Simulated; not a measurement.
# Mn3InC (Pm-3m): equation of state

Aim: the bulk modulus of Mn3InC (Pm-3m) from energies at several volumes around the relaxed one.

Computed with an electronic-structure code (DFT PBE, scalar-relativistic, plane waves, PAW, unless a step's input says otherwise).

These runs use a low cutoff (300 eV) and a coarse mesh on purpose, to show what cheap settings give: their numbers aren't properties of the material.

## 1. Starting point

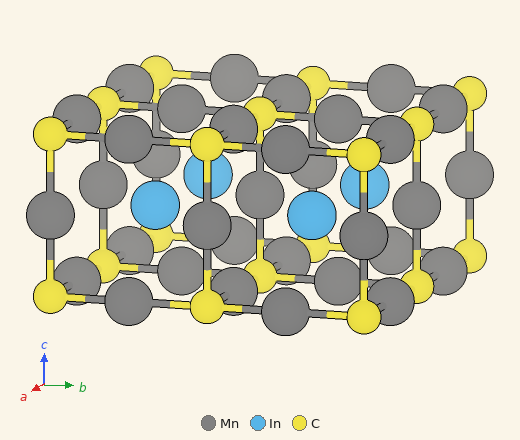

The starting structure, seen slightly off an axis (manganese grey, indium blue, carbon yellow). 2×2×1 cells are drawn. Atoms on the faces are drawn again on the opposite ones.

As a file:

```cif
data_structure
_symmetry_space_group_name_H-M 'P 1'
_symmetry_Int_Tables_number 1
_cell_length_a 3.9347
_cell_length_b 3.9347
_cell_length_c 3.9347
_cell_angle_alpha 90.000
_cell_angle_beta 90.000
_cell_angle_gamma 90.000
_cell_volume 60.92
loop_
_atom_site_label
_atom_site_type_symbol
_atom_site_fract_x
_atom_site_fract_y
_atom_site_fract_z
_atom_site_occupancy
Mn1 Mn 0.50000 0.00000 0.00000 1
Mn2 Mn 0.00000 0.00000 0.50000 1
Mn3 Mn 0.00000 0.50000 0.00000 1
In1 In 0.50000 0.50000 0.50000 1
C1 C 0.00000 0.00000 0.00000 1
```

This cell comes from an earlier session at PBE: 12.183 Å³/atom at 0.00 GPa, on a 4×4×4 mesh.

Volume factors to run: 0.980, 1.020, 0.960, 1.040.

## 2. Scaling the volume by 0.980

input.yaml reads:

```yaml
crystal:
  lattice:
    - [3.9083021768, 0.0, 0.0]
    - [0.0, 3.9083021768, 0.0]
    - [0.0, 0.0, 3.9083021768]
  atoms:
    - { symbol: Mn, position: [0.5, 0.0, 0.0], spin: 1.95 }
    - { symbol: Mn, position: [0.0, 0.0, 0.5], spin: 1.95 }
    - { symbol: Mn, position: [0.0, 0.5, 0.0], spin: 1.95 }
    - { symbol: In, position: [0.5, 0.5, 0.5] }
    - { symbol: C, position: [0.0, 0.0, 0.0] }
basis:
  ecutwfc: 300
  ecutrho_ratio: 4
kpoints:
  mp_grid: { grid: [4, 4, 4] }
hamiltonian:
  xc: pbe
scf:
  occupations: { method: gaussian, width: 0.05 }
output:
  forces: true
  stress: true
  eigenvalues: true
  populations: true
magnetization:
  spin_polarized: true
```

Launch:

```bash
> dft run input.yaml --threads 1 --pin off --max-ram 2560MiB --backend cpu --events-out ev --progress --plain --runs-dir out
```

The program printed (excerpt; [...] marks lines left out):

```text
Warning: basis.ecutwfc = 300 eV is below the records' recommended 420 eV, and the density's cutoff is lower with it unless basis.ecutrho_ratio is high enough to keep the records' density cutoff: compare with a run at a higher cutoff
Warning: basis.ecutrho_ratio = 4 (ecutrho = 1200 eV) is below the records' recommended 1680 eV
Warning: RAYON_NUM_THREADS=1 ignored (pool sized by the plan → 1); use --threads N
[...]
Pseudopotentials: kind: paw
Pseudopotential: Mn, paw, valence charge 15, recommended cutoff 420 eV (normal), Mn.paw
Pseudopotential: In, paw, valence charge 13, recommended cutoff 420 eV (normal), In.paw
Pseudopotential: C, paw, valence charge 4, recommended cutoff 420 eV (normal), C.paw
Functional definition: PBE
[...]
Crystal: 5 atoms, lattice volume = 59.699 Å³
Basis set: ecut = 300 eV, 739 PW (Γ), exchange–correlation on 48×48×48 points (8 copies of the dense FFT grid, shifted against one another)
Bands: 41, of which v1, the nominal top of the filled ones, is band 31 counted from 1 (30 counted from 0)
Symmetry: 48 space group operations
Space group: Pm-3m (ITA 221), of the structure as read, at distance tolerance 3.9e-5 Å
Magnetic group: BNS 221.92 (UNI 1594), of the structure as read, at distance tolerance 3.9e-5 Å
k-points: 10 of 64
[...]
Starting moments: Σ|m| = 5.85 μB on 3 of 5 sites
[...]
SCF iter   1: F=—  HF=-17543.863309 eV  |F-HF|=—  |Δ(HF+E_count)|=         —  Δρ=7.61e-2 (↑7.61e-2 ↓4.08e-2)  dr2=5.80e0  dr2_m=9.83e-1  M=4.003 μB ∫|m|=4.338 μB  β_m=0.30  ethr=3.10e-3  ⟨swp⟩=5.5  Hψ=2642  notcnv=0  defer=1
[...]
spin=Collinear: Kerker preconditioning applied to the charge; magnetization (m = ρ↑ − ρ↓) channel mixes plain (no charge-response kernel on spin).
[...]
SCF iter  14: F=-17544.398555 eV  HF=-17544.398555 eV  |F-HF|=4.07e-10  |Δ(HF+E_count)|=   2.70e-9  Δρ=7.49e-7 (↑7.49e-7 ↓3.19e-7)  dr2=4.90e-10  dr2_m=3.51e-11  M=5.388 μB ∫|m|=6.029 μB  ethr=1.03e-11  ⟨swp⟩=6.6  Hψ=2733  notcnv=0
[...]
SCF converged after 14 iterations
Magnetization: 5.3880 μB (33.6940 up, 28.3060 down)
Absolute magnetization: 6.0303 μB (∫|ρ↑−ρ↓|, with the PAW one-centre terms)
Spin contamination: 0.0951 ħ² per cell (⟨S²⟩ above its minimum at these occupations)
Per-site moments (μB) at R_I (Å): [(1.6475777633175996, 0.806087323965), (1.6475777633176003, 0.806087323965), (1.6475777633175992, 0.806087323965), (-0.0682656325611884, 1.139979626008338), (-0.1467980580909464, 0.806087323965)]
Free energy (F): -17544.398555 eV
[...]
E sigma→0 (E₀):  -17544.394521 eV
Entropy (-TS):   -0.008067 eV (-1.613 meV/atom)
Fermi energy:    17.020065 eV
[...]
--- Forces (eV/Å), atoms counted from 1 ---
  atom   1  Mn     0.00000000    -0.00000000     0.00000000
  atom   2  Mn     0.00000000    -0.00000000     0.00000000
  atom   3  Mn     0.00000000     0.00000000     0.00000000
  atom   4  In     0.00000000    -0.00000000     0.00000000
  atom   5  C     -0.00000000     0.00000000    -0.00000000
[...]
--- Stress (GPa, compression-positive) ---
        2.847977       0.000000       0.000000
        0.000000       2.847977       0.000000
        0.000000       0.000000       2.847977
  P = ⅓ Tr σ = 2.8480 GPa (28.480 kbar)
--- Band table (eV; the first three rows and the last of 20) ---
[...]
--- Löwdin populations: 5 sites ---
  site symbol       q [e]    m [muB]
     0     Mn     14.4368     1.9625
     1     Mn     14.4368     1.9625
     2     Mn     14.4368     1.9625
     3     In     13.6435    -0.2537
     4      C      4.7415    -0.2361
  spilling = 0.004912 (of n_electrons = 62.000000)
```

Wall time 10 s (1 thread of Intel Xeon at 2.50GHz (Skylake/Cascade Lake), shared host); peak memory 0.39 GiB.

In short: volume 11.940 Å³/atom, pressure 2.85 GPa, no gap, moments in the atoms' spheres Mn 1.65; In -0.07; C -0.15 μB.

## 3. Volume × 1.020

Edit input.yaml of step 2 so:

```diff
@@ -2,5 +2,5 @@
   lattice:
-    - [3.9083021768, 0.0, 0.0]
-    - [0.0, 3.9083021768, 0.0]
-    - [0.0, 0.0, 3.9083021768]
+    - [3.9607688693, 0.0, 0.0]
+    - [0.0, 3.9607688693, 0.0]
+    - [0.0, 0.0, 3.9607688693]
   atoms:
```

Launch:

```bash
> dft run input.yaml --threads 1 --pin off --max-ram 2560MiB --backend cpu --events-out ev --progress --plain --runs-dir out
```

The program printed:

```text
Warning: basis.ecutwfc = 300 eV is below the records' recommended 420 eV, and the density's cutoff is lower with it unless basis.ecutrho_ratio is high enough to keep the records' density cutoff: compare with a run at a higher cutoff
Warning: basis.ecutrho_ratio = 4 (ecutrho = 1200 eV) is below the records' recommended 1680 eV
Warning: RAYON_NUM_THREADS=1 ignored (pool sized by the plan → 1); use --threads N
Engine: dft, x86_64-unknown-linux-gnu
Pseudopotentials: kind: paw
Pseudopotential: Mn, paw, valence charge 15, recommended cutoff 420 eV (normal), Mn.paw
Pseudopotential: In, paw, valence charge 13, recommended cutoff 420 eV (normal), In.paw
Pseudopotential: C, paw, valence charge 4, recommended cutoff 420 eV (normal), C.paw
Functional definition: PBE
  parameter kappa = 0.804
  parameter beta = 0.06672455060314922
  exchange = pbe_x(kappa = kappa, mu = beta*pi^2/3)
  correlation = pbe_c(beta = beta)
Crystal: 5 atoms, lattice volume = 62.135 Å³
Basis set: ecut = 300 eV, 739 PW (Γ), exchange–correlation on 48×48×48 points (8 copies of the dense FFT grid, shifted against one another)
Bands: 41, of which v1, the nominal top of the filled ones, is band 31 counted from 1 (30 counted from 0)
Symmetry: 48 space group operations
Space group: Pm-3m (ITA 221), of the structure as read, at distance tolerance 4.0e-5 Å
Magnetic group: BNS 221.92 (UNI 1594), of the structure as read, at distance tolerance 4.0e-5 Å
k-points: 10 of 64
Non-local potential: Mn, projectors of the file, l = 0: 3, l = 1: 2, l = 2: 3, l = 3: 1
Non-local potential: In, projectors of the file, l = 0: 2, l = 1: 2, l = 2: 2, l = 3: 2
Non-local potential: C, projectors of the file, l = 0: 2, l = 1: 2, l = 2: 1
PAW form: soft (Blöchl's): semilocal exchange-correlation on the pseudo side does not see the compensation charge
PAW one-centre angular grid: Mn, 590 points (default); XC on 64 Gauss nodes
PAW one-centre angular grid: In, 590 points (default); XC on 64 Gauss nodes
PAW one-centre angular grid: C, 110 points (default); XC on 64 Gauss nodes
Initial density: superposition of atomic densities (chi_scale 0.1, normalization cell, long waves kept (reshape's long-wave potential 0.01 eV rms))
Starting moments: Σ|m| = 5.85 μB on 3 of 5 sites
Initial wavefunctions: pseudopotential atomic-orbital guess
Functional: x = pbe(κ = 0.804, μ = 0.2195149727645171), c = pbe(β = 0.06672455060314922)
SCF iter   1: F=—  HF=-17543.711873 eV  |F-HF|=—  |Δ(HF+E_count)|=         —  Δρ=6.41e-2 (↑6.41e-2 ↓3.73e-2)  dr2=5.05e0  dr2_m=6.96e-1  M=4.269 μB ∫|m|=4.646 μB  β_m=0.30  ethr=3.10e-3  ⟨swp⟩=5.3  Hψ=2646  notcnv=0
Mixer restart at iter 1: flushing history
preconditioner: auto → Kerker (q_TF=auto, 2.727 Å⁻¹)  [metal: Δε(μ)=0.054 eV  Ē_g=9.090 eV  σ=0.050 eV  W_gap=0.49  n_scr=18 (ndim 8)  ℏωp=29.0 eV  f_vac=0.000  D(μ)=4.85/eV (n_scr^D=56)]
spin=Collinear: Kerker preconditioning applied to the charge; magnetization (m = ρ↑ − ρ↓) channel mixes plain (no charge-response kernel on spin).
SCF iter   2: F=—  HF=-17542.288498 eV  |F-HF|=—  |Δ(HF+E_count)|=    1.42e0  Δρ=3.53e-2 (↑3.53e-2 ↓2.64e-2)  dr2=1.59e0  dr2_m=3.63e-1  M=5.471 μB ∫|m|=5.950 μB  β_m=0.33  ethr=3.10e-3  ⟨swp⟩=2.1  Hψ=1280  notcnv=0  defer=49
SCF iter   3: F=—  HF=-17543.037145 eV  |F-HF|=—  |Δ(HF+E_count)|=   7.49e-1  Δρ=4.24e-2 (↑4.24e-2 ↓2.21e-2)  dr2=1.04e0  dr2_m=5.04e-1  M=5.953 μB ∫|m|=6.511 μB  β_m=0.24  ethr=2.56e-3  ⟨swp⟩=2.0  Hψ=947  notcnv=0  defer=45
SCF iter   4: F=—  HF=-17543.777902 eV  |F-HF|=—  |Δ(HF+E_count)|=   7.41e-1  Δρ=2.62e-2 (↑2.62e-2 ↓1.72e-2)  dr2=6.47e-1  dr2_m=2.13e-1  M=6.011 μB ∫|m|=6.619 μB  β_m=0.23  ethr=1.68e-3  ⟨swp⟩=2.0  Hψ=1103  notcnv=0  defer=45
SCF iter   5: F=—  HF=-17544.368588 eV  |F-HF|=—  |Δ(HF+E_count)|=   5.91e-1  Δρ=1.12e-2 (↑1.12e-2 ↓7.93e-3)  dr2=2.25e-1  dr2_m=1.92e-2  M=5.863 μB ∫|m|=6.542 μB  β_m=0.54  ethr=1.04e-3  ⟨swp⟩=2.2  Hψ=1199  notcnv=0  defer=45
SCF iter   6: F=—  HF=-17544.394604 eV  |F-HF|=—  |Δ(HF+E_count)|=         —  Δρ=1.16e-2 (↑1.16e-2 ↓8.22e-3)  dr2=1.39e-2  dr2_m=5.36e-2  M=6.125 μB ∫|m|=6.952 μB  β_m=0.54  ethr=3.63e-4  ⟨swp⟩=2.4  Hψ=1330  notcnv=0  defer=41
Mixer restart at iter 6: flushing history
SCF iter   7: F=—  HF=-17544.404994 eV  |F-HF|=—  |Δ(HF+E_count)|=   1.04e-2  Δρ=5.57e-3 (↑5.57e-3 ↓4.04e-3)  dr2=4.37e-3  dr2_m=1.25e-2  M=6.125 μB ∫|m|=6.941 μB  β_m=0.77  ethr=2.24e-5  ⟨swp⟩=2.5  Hψ=1215  notcnv=0  defer=41
SCF iter   8: F=—  HF=-17544.411749 eV  |F-HF|=—  |Δ(HF+E_count)|=   6.75e-3  Δρ=9.77e-4 (↑9.77e-4 ↓5.65e-4)  dr2=1.02e-3  dr2_m=4.53e-5  M=6.123 μB ∫|m|=6.925 μB  β_m=0.77  ethr=7.04e-6  ⟨swp⟩=2.0  Hψ=1109  notcnv=0  defer=41
SCF iter   9: F=—  HF=-17544.411824 eV  |F-HF|=—  |Δ(HF+E_count)|=   7.49e-5  Δρ=2.24e-4 (↑2.24e-4 ↓2.12e-4)  dr2=6.39e-5  dr2_m=6.60e-6  M=6.123 μB ∫|m|=6.927 μB  β_m=0.87  ethr=1.65e-6  ⟨swp⟩=2.5  Hψ=1274  notcnv=0  defer=41
SCF iter  10: F=—  HF=-17544.411834 eV  |F-HF|=—  |Δ(HF+E_count)|=   1.01e-5  Δρ=9.33e-5 (↑9.33e-5 ↓5.40e-5)  dr2=7.08e-6  dr2_m=6.21e-7  M=6.123 μB ∫|m|=6.926 μB  β_m=0.94  ethr=1.03e-7  ⟨swp⟩=2.0  Hψ=1122  notcnv=0  defer=41
SCF iter  11: F=—  HF=-17544.411833 eV  |F-HF|=—  |Δ(HF+E_count)|=   1.31e-6  Δρ=1.26e-5 (↑1.26e-5 ↓1.18e-5)  dr2=3.15e-7  dr2_m=7.43e-9  M=6.123 μB ∫|m|=6.926 μB  β_m=0.97  ethr=1.14e-8  ⟨swp⟩=2.0  Hψ=1194  notcnv=0  defer=41
SCF iter  12: F=—  HF=-17544.411833 eV  |F-HF|=—  |Δ(HF+E_count)|=   2.19e-8  Δρ=4.56e-6 (↑3.52e-6 ↓4.56e-6)  dr2=5.09e-8  dr2_m=1.11e-9  M=6.123 μB ∫|m|=6.926 μB  β_m=0.98  ethr=5.08e-10  ⟨swp⟩=2.4  Hψ=1108  notcnv=0  defer=41
SCF iter  13: F=-17544.411833 eV  HF=-17544.411833 eV  |F-HF|=2.47e-8  |Δ(HF+E_count)|=   2.93e-9  Δρ=4.55e-6 (↑4.55e-6 ↓2.84e-6)  dr2=2.87e-8  dr2_m=6.01e-10  M=6.123 μB ∫|m|=6.926 μB  ethr=8.20e-11  ⟨swp⟩=7.3  Hψ=3035  notcnv=0
SCF 1 converged in 13 iterations: F = -17544.411833 eV  dr2 = 2.87e-8
Initial density: read from a saved state, or passed on in memory by an earlier SCF of this step, an earlier step, the calling program or the single point that the run made first
Starting moments: Σ|m| = 5.85 μB on 3 of 5 sites; this step starts from the density that it was given
Initial wavefunctions: those read from a saved state, or passed on in memory by an earlier step or the calling program
iter 1 solved again at ethr=4.63e-11 eV; its pass at ethr=1.61e-6 eV (dr2=2.87e-8 eV) is discarded
SCF iter   1: F=—  HF=-17544.411833 eV  |F-HF|=—  |Δ(HF+E_count)|=         —  Δρ=4.55e-6 (↑4.55e-6 ↓2.84e-6)  dr2=2.87e-8  dr2_m=6.02e-10  M=6.123 μB ∫|m|=6.926 μB  ethr=4.63e-11  ⟨swp⟩=1.0  Hψ=3549  notcnv=0
preconditioner: auto → Resta (q_TF=auto, 2.727 Å⁻¹)  ε∞=10.8  [insulator: Δε(μ)=0.091 eV  Ē_g=9.292 eV  σ=0.050 eV  W_gap=0.53  n_scr=18 (ndim 8)  ℏωp=29.0 eV  f_vac=0.000  D(μ)=6.48/eV (n_scr^D=80)  ε∞_Penn≈10.8]
spin=Collinear: Resta preconditioning applied to the charge; magnetization (m = ρ↑ − ρ↓) channel mixes plain (no charge-response kernel on spin).
SCF iter   2: F=—  HF=-17544.451513 eV  |F-HF|=—  |Δ(HF+E_count)|=   3.97e-2  Δρ=3.19e-2 (↑3.19e-2 ↓5.66e-3)  dr2=5.17e-1  dr2_m=1.62e-1  M=7.072 μB ∫|m|=7.914 μB  ethr=1.61e-6  ⟨swp⟩=1.4  Hψ=3673  notcnv=0
preconditioner: auto → Kerker (q_TF=auto, 2.727 Å⁻¹)  [metal: Δε(μ)=0.041 eV  Ē_g=9.581 eV  σ=0.050 eV  W_gap=0.41  n_scr=18 (ndim 8)  ℏωp=29.0 eV  f_vac=0.000  D(μ)=8.97/eV (n_scr^D=146)]
spin=Collinear: Kerker preconditioning applied to the charge; magnetization (m = ρ↑ − ρ↓) channel mixes plain (no charge-response kernel on spin).
SCF iter   3: F=—  HF=-17544.400806 eV  |F-HF|=—  |Δ(HF+E_count)|=   5.07e-2  Δρ=9.18e-3 (↑9.18e-3 ↓6.39e-3)  dr2=4.90e-3  dr2_m=3.36e-2  M=6.240 μB ∫|m|=7.092 μB  ethr=1.61e-6  ⟨swp⟩=1.0  Hψ=2519  notcnv=0
SCF iter   4: F=—  HF=-17544.411834 eV  |F-HF|=—  |Δ(HF+E_count)|=   1.10e-2  Δρ=8.67e-5 (↑8.67e-5 ↓8.09e-5)  dr2=6.59e-6  dr2_m=3.26e-7  M=6.123 μB ∫|m|=6.927 μB  ethr=1.61e-6  ⟨swp⟩=1.0  Hψ=1882  notcnv=0
an SCF towards Hund's moment on open shells that bore less, with the run's symmetry operations kept, reached no lower state that the run goes on to. This is no proof of a minimum
SCF converged after 13 iterations
Magnetization: 6.1234 μB (34.0617 up, 27.9383 down)
Absolute magnetization: 6.9283 μB (∫|ρ↑−ρ↓|, with the PAW one-centre terms)
Spin contamination: 0.1329 ħ² per cell (⟨S²⟩ above its minimum at these occupations)
Per-site moments (μB) at R_I (Å): [(1.8982569974335852, 0.816908579293125), (1.898256997433585, 0.816908579293125), (1.898256997433587, 0.816908579293125), (-0.09086773672282643, 1.1552831920552742), (-0.17907092848386047, 0.816908579293125)]
Free energy (F): -17544.411833 eV
Harris-Foulkes:  -17544.411833 eV  (|F-HF|=2.47e-8)
Internal energy: -17544.403732 eV  (E = F + TS)
E sigma→0 (E₀):  -17544.407782 eV
Entropy (-TS):   -0.008100 eV (-1.620 meV/atom)
Fermi energy:    16.375367 eV
--- Per-component energies (eV) ---
  E_band       = -568.206459
  E_kinetic    = 1258.443641
  E_local      = -6552.901545  (includes V_loc(G=0)·N_el)
  E_nonlocal   = 1126.839299
  E_hartree    = 2713.616604
  E_xc         = -607.591848
  E_vxc        = -599.862614  (∫ρ·V_xc dr)
  E_paw        = -8164.470966  (= ΣΔE_a)
  E_vpaw       = -1227.945090  (= ΣTr[D̂ρ^β])
  E_aug_tail   = 0.000061  (compensation charges beyond the density's cutoff)
  E_ewald      = -7318.338979
  E_smearing   = -0.008100  (= −TS)
  E_closure    = -0.000000  (closes the sum)
  Σ components = -17544.411833   (vs F -17544.411833, Δ=0.00e0)
--- Forces (eV/Å), atoms counted from 1 ---
  atom   1  Mn     0.00000000    -0.00000000     0.00000000
  atom   2  Mn     0.00000000    -0.00000000     0.00000000
  atom   3  Mn     0.00000000     0.00000000     0.00000000
  atom   4  In     0.00000000     0.00000000    -0.00000000
  atom   5  C     -0.00000000     0.00000000    -0.00000000
  max |Σ_I F_I| component: 1.03e-28 eV/Å
--- Stress (GPa, compression-positive) ---
       -2.448510      -0.000000       0.000000
        0.000000      -2.448510      -0.000000
        0.000000      -0.000000      -2.448510
  P = ⅓ Tr σ = -2.4485 GPa (-24.485 kbar)
--- Band table (eV; the first three rows and the last of 20) ---
  k-point 0 ↑: bands = ["-63.9738", "-63.9395", "-63.9395", "-32.7909", "-32.7909", "-32.7909", "-32.6858", "-32.6858", "-32.6858", "-32.6319", "-32.6319", "-32.6319", "1.8084", "1.8084", "1.8670", "1.8670", "1.8670", "3.2098", "8.1759", "13.0892", "13.0892", "13.0892", "13.1701", "13.1701", "13.1701", "13.3190", "13.3190", "14.9898", "14.9898", "14.9898", "15.2470", "15.2470", "16.1064", "16.2829", "16.2829", "16.2829", "19.2073", "19.4628", "19.4628", "19.4628", "22.3009"]
  k-point 1 ↑: bands = ["-63.9694", "-63.9439", "-63.9394", "-32.7783", "-32.7783", "-32.7673", "-32.6897", "-32.6897", "-32.6850", "-32.6553", "-32.6402", "-32.6402", "1.8221", "1.8668", "1.8680", "1.8680", "1.8718", "3.5968", "8.4135", "11.5690", "12.5865", "12.5865", "13.0536", "13.1708", "13.2843", "13.2843", "13.6668", "14.8637", "14.9251", "15.0125", "15.0125", "15.2332", "15.8412", "16.2845", "16.6377", "16.6377", "18.9024", "19.7328", "20.0589", "20.0589", "22.4407"]
  k-point 2 ↑: bands = ["-63.9623", "-63.9510", "-63.9394", "-32.7649", "-32.7649", "-32.7154", "-32.7094", "-32.6969", "-32.6969", "-32.6879", "-32.6470", "-32.6470", "1.8352", "1.8691", "1.8691", "1.8765", "1.9213", "4.0880", "8.3878", "11.3982", "11.6657", "12.3233", "12.3233", "13.1790", "13.1790", "13.2679", "14.2067", "14.5920", "14.7185", "15.0029", "15.0029", "15.1162", "15.4786", "16.2777", "17.0911", "17.0911", "19.1205", "19.6828", "20.6297", "20.6297", "22.8657"]
  k-point 9 ↓: bands = ["-61.6137", "-61.6137", "-61.6137", "-30.9023", "-30.6487", "-30.6487", "-30.3302", "-30.3302", "-30.3302", "-30.1882", "-30.1882", "-30.1882", "1.7770", "1.7770", "1.7770", "1.9490", "1.9490", "5.5995", "10.2783", "10.2783", "10.2783", "10.6712", "14.1305", "14.1305", "14.1305", "16.0515", "16.0515", "16.0515", "16.1658", "16.1658", "16.1658", "17.7230", "17.7230", "18.1881", "18.1881", "18.1881", "19.8526", "20.0353", "20.0353", "20.0353", "26.7252"]
--- Löwdin populations: 5 sites ---
  site symbol       q [e]    m [muB]
     0     Mn     14.4119     2.2489
     1     Mn     14.4119     2.2489
     2     Mn     14.4119     2.2489
     3     In     13.6839    -0.3149
     4      C      4.7719    -0.2905
  spilling = 0.004977 (of n_electrons = 62.000000)
```

Wall time 26 s (1 thread of Intel Xeon at 2.50GHz (Skylake/Cascade Lake), shared host); peak memory 0.43 GiB.

Result: volume 12.427 Å³/atom, pressure -2.45 GPa, no gap, moments in the atoms' spheres Mn 1.90; In -0.09; C -0.18 μB.

[end of part 1 of 2]
